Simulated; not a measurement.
# Fermi surface of Ca3Hg (Pm-3m)

The calculation's input:

```yaml
crystal:
  lattice:
    - [5.100185, 0.0, 0.0]
    - [0.0, 5.100185, 0.0]
    - [0.0, 0.0, 5.100185]
  atoms:
    - { symbol: Ca, position: [0.5, 0.0, 0.0] }
    - { symbol: Ca, position: [0.0, 0.0, 0.5] }
    - { symbol: Ca, position: [0.0, 0.5, 0.0] }
    - { symbol: Hg, position: [0.5, 0.5, 0.5] }
basis:
  ecutwfc: 420
kpoints:
  mp_grid: { grid: [8, 8, 8] }
hamiltonian:
  xc: pbesol
scf:
  occupations: { method: gaussian, width: 0.05 }
output:
  forces: true
  eigenvalues: true
  eigenstates:
    nscf_kmesh: { grid: [24, 24, 24] }
    top_band: c6
    de_dk: true
    localisation: true
  stress: true
checkpoint:
  write: ck
  compress: false
  write_wavefunctions: false
  write_every: 100000
```

Launched as:

```sh
dft run input.yaml --threads 1 --pin off --max-ram 3072MiB --backend cpu --events-out ev --progress --plain --runs-dir out
```

Computed with an electronic-structure code, DFT PBEsol, scalar-relativistic, plane waves, PAW; levels and slopes on a dense k mesh at the converged density. No spin polarisation. Mesh 24×24×24, interpolated with the band slopes. Cell and positions as given, without relaxation. The cell comes from a database of computed structures, not from a measurement.

Part 1: The sheets

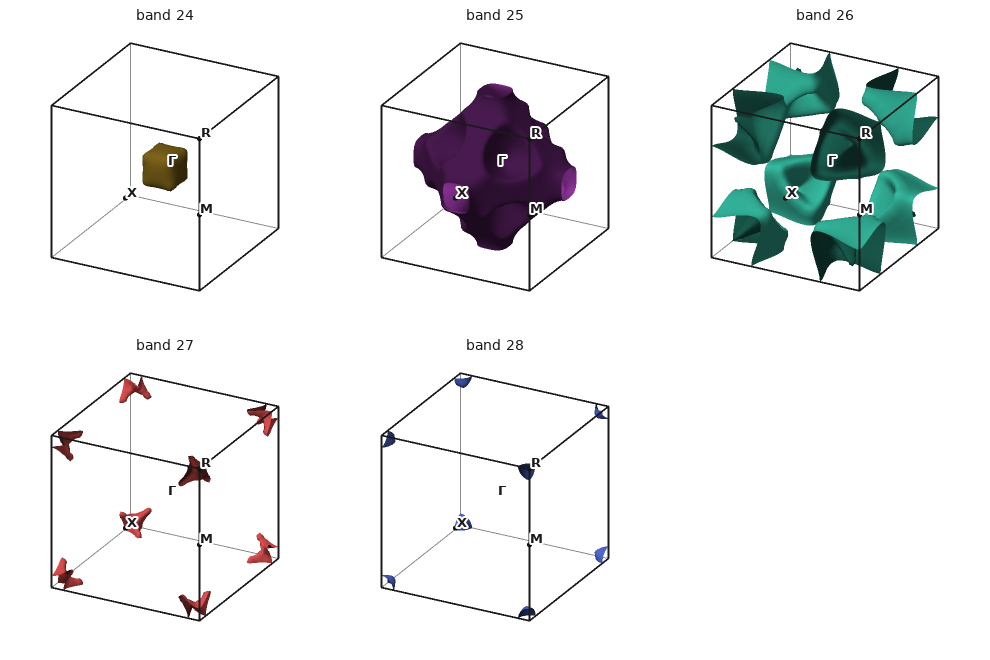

Fermi surface of this crystal. Each panel holds one band. The brighter face of a sheet looks towards empty states.

Q: What does each sheet look like, and where are the electron and hole pockets?

A: Five bands cross the Fermi level; this is a three-dimensional metal.

Band 24: one hole pocket centred at Γ (1.1 % of the zone).
Band 25: an open hole network that joins neighbouring zones in all directions (24 % of the zone).
Band 26: one electron pocket centred at R (24 % of the zone).
Band 27: one electron pocket centred at R (0.76 % of the zone).
Band 28: one electron pocket centred at R (0.25 % of the zone).
A pocket cut by a face of the zone is counted once with the part on the opposite face.

Q: How large are the density of states and the plasma frequency?

A: The density of states at the Fermi level is 5.7 states/eV per primitive cell. The intraband plasma frequency is 3.0 eV in all directions.

Part 2: Weight on the atoms

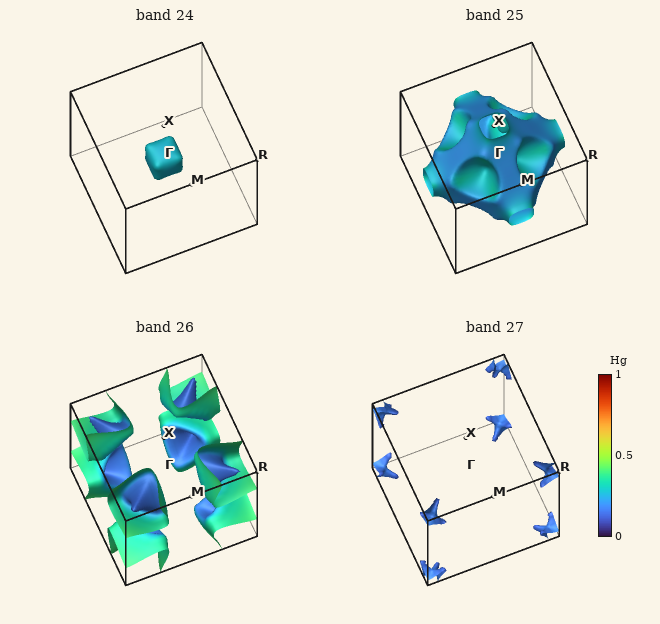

Fermi surface of this crystal (the four sheets of greatest area among five bands), coloured by the weight of the states on Hg (Voronoi cells).

Q: How much Hg character do the sheets have, and what else?

A: Band 24: Ca (72 %) and Hg (28 %). Band 25: Ca (76 %) and Hg (24 %). Band 26: Ca (75 %) and Hg (25 %). Band 27: Ca (84 %) and Hg (16 %).

Part 3: Cuts and bands

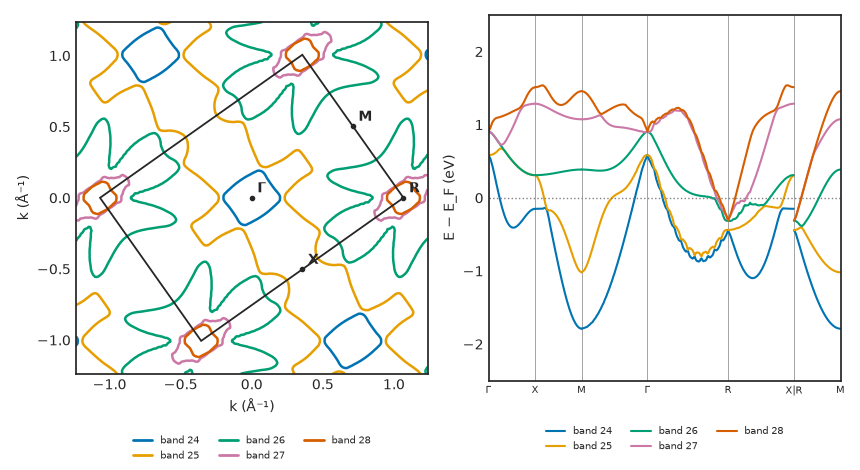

This crystal: cut through the Fermi surface in the plane through Γ, R and M, and the bands that cross the Fermi level.

Q: Give each band's level at the labelled points, in eV from the Fermi level.

A:
```
   band      Γ      R      M      X
band 24  +0.58  −0.44  −1.79  −0.15
band 25  +0.58  −0.44  −1.02  +0.31
band 26  +0.91  −0.31  +0.39  +0.31
band 27  +0.91  −0.31  +1.07  +1.29
band 28  +0.91  −0.31  +1.46  +1.51
```

Negative values are filled states.

Part 4: Speeds

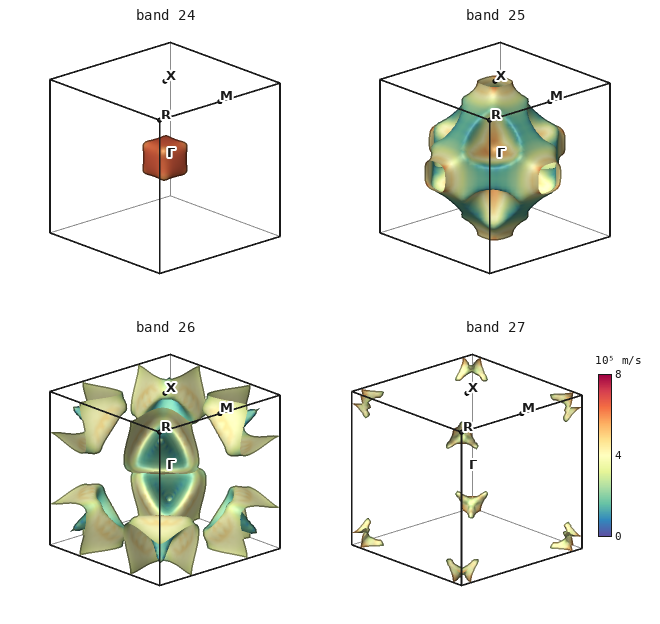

Fermi surface of this crystal (the four sheets of greatest area among five bands), coloured by the Fermi speed.

Q: Give the range and mean of the Fermi speed for each band.

A: Band 24: 5.9 to 6.5 × 10⁵ m/s over most of the sheet, 6.3 × 10⁵ m/s on average over states. Band 25: 1.4 to 5.4 × 10⁵ m/s over most of the sheet, 2.6 × 10⁵ m/s on average over states. Band 26: 1.4 to 4.5 × 10⁵ m/s over most of the sheet, 2.7 × 10⁵ m/s on average over states. Band 27: 2.9 to 5.5 × 10⁵ m/s over most of the sheet, 4.2 × 10⁵ m/s on average over states.

Spin-orbit coupling is left out; with Hg it can split, shift or remove sheets. Necks and pockets thinner than about two mesh steps aren't resolved, so separate pockets may in truth be joined.

Cost: 85 s on 1 thread of Arm Neoverse V1, with other jobs on the host, peak memory 1 GiB.
